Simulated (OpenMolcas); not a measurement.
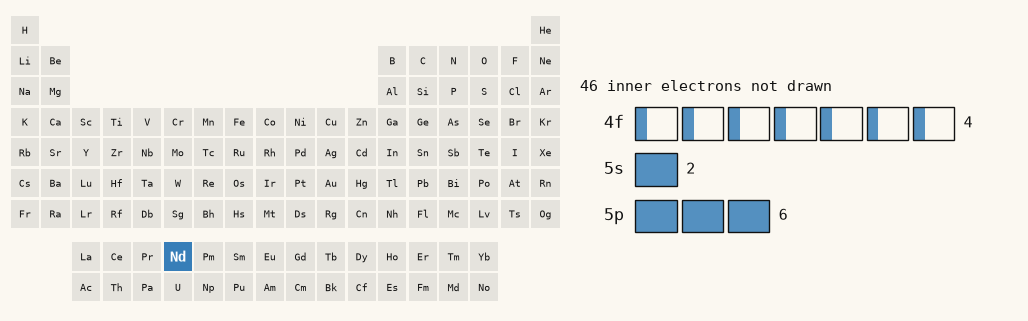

Figure 1. Left, the place of neodymium in the periodic table; right, the outer shells of the leading configuration of the lowest level: a box for each of the 2l + 1 orbitals, shaded by the share of the shell that is filled, with the electron count at the right.

# Multiconfigurational calculation for Nd²⁺ (part 1 of 2)

- system: Nd²⁺, among 7 point charges of −1 e at 2.65 Å, pentagonal bipyramid (D5h), axial distortion 1.12, whose field is part of the energies.
- method: state-averaged CASSCF, active space 4 electrons in the shell 4f, basis ANO-RCC-VTZP, DKH2 scalar Hamiltonian, spin-orbit coupling by RASSI with atomic mean-field integrals (OpenMolcas)

## Input file
```
&GATEWAY
Coord
1

Nd 0.0 0.0 0.0
Basis=ANO-RCC-VTZP
Group=NoSym
NoMove
AngMom=0.0 0.0 0.0
AMFI
XField
7 Angstrom 0
2.650000 0.000000 0.000000 -1.000000
0.818895 2.520300 0.000000 -1.000000
-2.143895 1.557631 0.000000 -1.000000
-2.143895 -1.557631 0.000000 -1.000000
0.818895 -2.520300 0.000000 -1.000000
0.000000 0.000000 2.968000 -1.000000
0.000000 0.000000 -2.968000 -1.000000
&SEWARD
&RASSCF
FileOrb=start.orb
Symmetry=1
Spin=5
nActEl=4 0 0
Inactive=27
Ras2=7
CIRoot=35 35 1
SDav=35
CIMx=300
Iter=120 100
PrWF=0.3
OrbListing=Nothing
MaxOrb=0
>>> COPY $Project.JobIph JOB001
&RASSCF
FileOrb=start.orb
Symmetry=1
Spin=3
nActEl=4 0 0
Inactive=27
Ras2=7
CIRoot=162 162 1
SDav=210
CIMx=300
Iter=120 100
PrWF=0.3
OrbListing=Nothing
MaxOrb=0
CIOnly
>>> COPY $Project.JobIph JOB002
&RASSCF
FileOrb=start.orb
Symmetry=1
Spin=1
nActEl=4 0 0
Inactive=27
Ras2=7
CIRoot=162 162 1
SDav=196
CIMx=300
Iter=120 100
PrWF=0.3
OrbListing=Nothing
MaxOrb=0
CIOnly
>>> COPY $Project.JobIph JOB003
&RASSI
NrOfJobIphs=3 33 106 31
1 2 3 4 5 6 7 8 9 10 11 12 13 14 15 16 17 18 19 20 21 22 23 24 25 26 27
28 29 30 31 32 33
1 2 3 4 5 6 7 8 9 10 11 12 13 14 15 16 17 18 19 20 21 22 23 24 25 26 27
28 29 30 31 32 33 34 35 36 37 38 39 40 41 42 43 44 45 46 47 48 49 50 51
52 53 54 55 56 57 58 59 60 61 62 63 64 65 66 67 68 69 70 71 72 73 74 75
76 77 78 79 80 81 82 83 84 85 86 87 88 89 90 91 92 93 94 95 96 97 98 99
100 101 102 103 104 105 106
1 2 3 4 5 6 7 8 9 10 11 12 13 14 15 16 17 18 19 20 21 22 23 24 25 26 27
28 29 30 31
IphNames
JOB001
JOB002
JOB003
EJob
SpinOrbit
DIPRint=1.0
SOCoupling=1000.0
Subsets=2
Property=9
'ANGMOM' 1 'ANGMOM' 2 'ANGMOM' 3 'MLTPL  1' 1 'MLTPL  1' 2 'MLTPL  1' 3
'AMFI' 1 'AMFI' 2 'AMFI' 3
SOProperty=3
'ANGMOM' 1 'ANGMOM' 2 'ANGMOM' 3
```

The file start.orb holds starting orbitals from an earlier step. A driver script formed the levels outside the program, from RASSI's spin-orbit matrix and the active-space energies, averaged over the components of each term or state.

Launched with:
```bash
OMP_NUM_THREADS=1 MOLCAS_MEM=2252 MOLCAS_PROJECT=a pymolcas a.inp > a.log  # once for each step of the input, in one work folder
```

## Log (extracts)
```
--- SEWARD ---
Basis set label: ND.ANO-RCC...8S7P5D3F2G1H.

      Electronic valence basis set:
      ------------------
      Associated Effective Charge  60.000000 au
      Associated Actual Charge     60.000000 au
      Nuclear Model: Point charge

      Shell  nPrim  nBasis  Cartesian Spherical Contaminant
         s      25       8        X
         p      22       7        X
         d      15       5                 X
         f      11       3                 X
         g       4       2                 X
         h       2       1                 X
                  Relativistic Douglas-Kroll-Hess integrals:
                    - DKH order of Hamiltonian: 2
                    - DKH order of Properties : 0
                  Atomic mean-field integrals
--- RASSCF ---
Wave function specifications:
      -----------------------------

      Number of closed shell electrons          54
      Number of electrons in active shells       4
      Max number of holes in RAS1 space          0
      Max nr of electrons in RAS3 space          0
      Number of inactive orbitals               27
      Number of active orbitals                  7
      Number of secondary orbitals              70
      Spin quantum number                      2.0
      State symmetry                             1
Orbital specifications:
      -----------------------

      Symmetry species                           1
                                                 a
      Frozen orbitals                            0
      Inactive orbitals                         27
      Active orbitals                            7
      RAS1 orbitals                              0
      RAS2 orbitals                              7
      RAS3 orbitals                              0
      Secondary orbitals                        70
      Deleted orbitals                           0
      Number of basis functions                104
      Number of CSFs                            35
      Number of root(s) required                35
      Iter CI   SX   CI       RASSCF       Energy    max ROT     max BLB   max BLB  Level Ln srch  Step   QN
          iter iter root      energy       change     param      element    value   shift minimum  type update
 Nr of preliminary CI iterations:   1
      Total energies have been shifted. Add                -9000.00 au
        1   1   13    0  -618.10817453    0.00E+00   3.82E-02   24  37 1 -6.97E-02*  0.85   0.00    SX    NO
        2   1   13    0  -618.11877297   -1.06E-02* -5.76E-03   20  53 1 -2.94E-02*  0.75   0.00    SX    NO
        3   1   13    0  -618.12038145   -1.61E-03* -6.43E-03   15  37 1  9.50E-03*  0.78   0.00    SX    NO
        4   1   13    0  -618.12070535   -3.24E-04* -2.07E-03   20  53 1 -5.19E-03*  0.76   0.00    SX    NO
        5   1   12    0  -618.12077902   -7.37E-05* -1.88E-03   23  56 1  1.82E-03*  0.77   0.86    QN   YES
        6   1   12    0  -618.12080163   -2.26E-05* -1.57E-03   28  47 1 -5.98E-04*  0.77   1.84    LS   YES
        7   1   12    0  -618.12080760   -5.97E-06*  1.84E-03   15  37 1 -6.54E-04*  0.77   1.01    QN   YES
        8   1   10    0  -618.12081250   -4.89E-06*  2.42E-03   28  47 1 -3.87E-04*  0.77   2.33    LS   YES
        9   1   10    0  -618.12081485   -2.35E-06* -1.37E-03   25  38 1 -8.10E-04*  0.77   1.01    QN   YES
       10   1   10    0  -618.12081735   -2.51E-06* -1.75E-03   25  38 1 -4.86E-04*  0.77   2.29    LS   YES
       11   1    9    0  -618.12081852   -1.17E-06* -2.27E-04   24  35 1  2.28E-04*  0.77   1.01    QN   YES
       12   1    9    0  -618.12081871   -1.89E-07* -3.01E-04   24  35 1  1.12E-04*  0.77   2.33    LS   YES
       13   1    9    0  -618.12081880   -9.12E-08* -1.55E-04   25  38 1  6.20E-05   0.77   1.00    QN   YES
       14   1    8    0  -618.12081883   -3.12E-08* -2.32E-04   24  35 1 -3.81E-05   0.77   2.50    LS   YES
       15   1    8    0  -618.12081885   -2.10E-08* -1.47E-04   24  37 1 -4.84E-05   0.77   1.18    QN   YES
       16   1    7    0  -618.12081886   -8.07E-09  -7.67E-05   27  43 1  2.17E-05   0.77   1.58    QN   YES
      Convergence after 16 iterations
       17   1    7    0  -618.12081886   -1.89E-09  -7.67E-05   24  35 1  4.13E-06   0.77   1.58    QN   YES
      Natural orbitals and occupation numbers for root  1
      sym 1:   0.500000   0.500000   1.000000   0.000000   1.000000   0.500000   0.500000
      Natural orbitals and occupation numbers for root  2
      sym 1:   0.500000   0.500000   1.000000   0.000000   1.000000   0.500000   0.500000
      Natural orbitals and occupation numbers for root  3
      sym 1:   0.499982   0.500018   0.506690   1.000000   0.493310   0.500000   0.500000
::    RASSCF root number  1 Total energy:  -9618.18205678
::    RASSCF root number  2 Total energy:  -9618.18205172
::    RASSCF root number  3 Total energy:  -9618.18193195
::    RASSCF root number  4 Total energy:  -9618.18193195
::    RASSCF root number  5 Total energy:  -9618.18172421
::    RASSCF root number  6 Total energy:  -9618.18172421
::    RASSCF root number  7 Total energy:  -9618.18119999
::    RASSCF root number  8 Total energy:  -9618.18119999
::    RASSCF root number  9 Total energy:  -9618.18068498
::    RASSCF root number 10 Total energy:  -9618.18068498
::    RASSCF root number 11 Total energy:  -9618.18032402
::    RASSCF root number 12 Total energy:  -9618.18032402
::    RASSCF root number 13 Total energy:  -9618.18019610
::    RASSCF root number 14 Total energy:  -9618.12163467
::    RASSCF root number 15 Total energy:  -9618.12163467
::    RASSCF root number 16 Total energy:  -9618.12154097
::    RASSCF root number 17 Total energy:  -9618.12154097
::    RASSCF root number 18 Total energy:  -9618.12124186
::    RASSCF root number 19 Total energy:  -9618.12090718
::    RASSCF root number 20 Total energy:  -9618.11964724
::    RASSCF root number 21 Total energy:  -9618.11964724
::    RASSCF root number 22 Total energy:  -9618.08688034
::    RASSCF root number 23 Total energy:  -9618.08688034
::    RASSCF root number 24 Total energy:  -9618.08683530
::    RASSCF root number 25 Total energy:  -9618.08648880
::    RASSCF root number 26 Total energy:  -9618.08648880
::    RASSCF root number 27 Total energy:  -9618.08569398
::    RASSCF root number 28 Total energy:  -9618.08569398
::    RASSCF root number 29 Total energy:  -9618.08536272
::    RASSCF root number 30 Total energy:  -9618.08536272
--- RASSCF ---
Wave function specifications:
      -----------------------------

      Number of closed shell electrons          54
      Number of electrons in active shells       4
      Max number of holes in RAS1 space          0
      Max nr of electrons in RAS3 space          0
      Number of inactive orbitals               27
      Number of active orbitals                  7
      Number of secondary orbitals              70
      Spin quantum number                      1.0
      State symmetry                             1
Orbital specifications:
      -----------------------

      Symmetry species                           1
                                                 a
      Frozen orbitals                            0
      Inactive orbitals                         27
      Active orbitals                            7
      RAS1 orbitals                              0
      RAS2 orbitals                              7
      RAS3 orbitals                              0
      Secondary orbitals                        70
      Deleted orbitals                           0
      Number of basis functions                104
      Number of CSFs                           210
      Number of root(s) required               162
      Iter CI   SX   CI       RASSCF       Energy    max ROT     max BLB   max BLB  Level Ln srch  Step   QN
          iter iter root      energy       change     param      element    value   shift minimum  type update
 Nr of preliminary CI iterations:   1
        1   1    0    0 -9618.03929408    0.00E+00   0.00E+00   30  64 1 -7.85E-03*  0.00   0.00    SX    NO
      Natural orbitals and occupation numbers for root  1
      sym 1:   0.528175   0.592568   0.598538   0.561438   0.598538   0.592568   0.528175
      Natural orbitals and occupation numbers for root  2
      sym 1:   0.530756   0.600243   0.594184   0.588766   0.599068   0.556174   0.530809
      Natural orbitals and occupation numbers for root  3
      sym 1:   0.530809   0.556174   0.599068   0.588766   0.594184   0.600243   0.530756
::    RASSCF root number  1 Total energy:  -9618.11021421
::    RASSCF root number  2 Total energy:  -9618.11016978
::    RASSCF root number  3 Total energy:  -9618.11016978
::    RASSCF root number  4 Total energy:  -9618.11004597
::    RASSCF root number  5 Total energy:  -9618.11004597
::    RASSCF root number  6 Total energy:  -9618.10987109
::    RASSCF root number  7 Total energy:  -9618.10987109
::    RASSCF root number  8 Total energy:  -9618.10968833
::    RASSCF root number  9 Total energy:  -9618.10968833
::    RASSCF root number 10 Total energy:  -9618.10957226
::    RASSCF root number 11 Total energy:  -9618.10957226
::    RASSCF root number 12 Total energy:  -9618.10955143
::    RASSCF root number 13 Total energy:  -9618.10954018
::    RASSCF root number 14 Total energy:  -9618.10949042
::    RASSCF root number 15 Total energy:  -9618.10949042
::    RASSCF root number 16 Total energy:  -9618.09116514
::    RASSCF root number 17 Total energy:  -9618.09116514
::    RASSCF root number 18 Total energy:  -9618.09097969
::    RASSCF root number 19 Total energy:  -9618.09097361
::    RASSCF root number 20 Total energy:  -9618.09039939
::    RASSCF root number 21 Total energy:  -9618.09039939
::    RASSCF root number 22 Total energy:  -9618.08929774
::    RASSCF root number 23 Total energy:  -9618.08929774
::    RASSCF root number 24 Total energy:  -9618.08836013
::    RASSCF root number 25 Total energy:  -9618.08836013
::    RASSCF root number 26 Total energy:  -9618.08798805
::    RASSCF root number 27 Total energy:  -9618.08322406
::    RASSCF root number 28 Total energy:  -9618.08322406
::    RASSCF root number 29 Total energy:  -9618.08292813
::    RASSCF root number 30 Total energy:  -9618.08292813
--- RASSCF ---
Wave function specifications:
      -----------------------------

      Number of closed shell electrons          54
      Number of electrons in active shells       4
      Max number of holes in RAS1 space          0
      Max nr of electrons in RAS3 space          0
      Number of inactive orbitals               27
      Number of active orbitals                  7
      Number of secondary orbitals              70
      Spin quantum number                      0.0
      State symmetry                             1
Orbital specifications:
      -----------------------

      Symmetry species                           1
                                                 a
      Frozen orbitals                            0
      Inactive orbitals                         27
      Active orbitals                            7
      RAS1 orbitals                              0
      RAS2 orbitals                              7
      RAS3 orbitals                              0
      Secondary orbitals                        70
      Deleted orbitals                           0
      Number of basis functions                104
      Number of CSFs                           196
      Number of root(s) required               162
      Iter CI   SX   CI       RASSCF       Energy    max ROT     max BLB   max BLB  Level Ln srch  Step   QN
          iter iter root      energy       change     param      element    value   shift minimum  type update
 Nr of preliminary CI iterations:   1
        1   1    0    0 -9617.97872047    0.00E+00   0.00E+00   30  64 1 -1.36E-02*  0.00   0.00    SX    NO
      Natural orbitals and occupation numbers for root  1
      sym 1:   0.402368   0.703530   0.424407   0.939391   0.424406   0.703530   0.402368
      Natural orbitals and occupation numbers for root  2
      sym 1:   0.386504   0.670597   0.738075   0.881184   0.219538   0.641158   0.462944
      Natural orbitals and occupation numbers for root  3
      sym 1:   0.462944   0.881184   0.219538   0.670598   0.738075   0.641157   0.386504
::    RASSCF root number  1 Total energy:  -9618.06735165
::    RASSCF root number  2 Total energy:  -9618.06729680
::    RASSCF root number  3 Total energy:  -9618.06729680
::    RASSCF root number  4 Total energy:  -9618.06713390
::    RASSCF root number  5 Total energy:  -9618.06713390
::    RASSCF root number  6 Total energy:  -9618.06686719
::    RASSCF root number  7 Total energy:  -9618.06686719
::    RASSCF root number  8 Total energy:  -9618.06650084
::    RASSCF root number  9 Total energy:  -9618.06650084
::    RASSCF root number 10 Total energy:  -9618.06603226
::    RASSCF root number 11 Total energy:  -9618.06603166
::    RASSCF root number 12 Total energy:  -9618.06544049
::    RASSCF root number 13 Total energy:  -9618.06544049
::    RASSCF root number 14 Total energy:  -9618.06468190
::    RASSCF root number 15 Total energy:  -9618.06468190
::    RASSCF root number 16 Total energy:  -9618.06367538
::    RASSCF root number 17 Total energy:  -9618.06367538
::    RASSCF root number 18 Total energy:  -9618.05358431
::    RASSCF root number 19 Total energy:  -9618.05358431
::    RASSCF root number 20 Total energy:  -9618.05271160
::    RASSCF root number 21 Total energy:  -9618.05271160
::    RASSCF root number 22 Total energy:  -9618.05252307
::    RASSCF root number 23 Total energy:  -9618.04449913
::    RASSCF root number 24 Total energy:  -9618.04449913
::    RASSCF root number 25 Total energy:  -9618.04398956
::    RASSCF root number 26 Total energy:  -9618.04398956
::    RASSCF root number 27 Total energy:  -9618.04298865
::    RASSCF root number 28 Total energy:  -9618.04298865
::    RASSCF root number 29 Total energy:  -9618.04138562
::    RASSCF root number 30 Total energy:  -9618.04138562
```

(Continued in part 2.) Outcome of the run: converged.

The OpenMolcas run behind this took 74 s of wall time on one thread (processor not recorded).
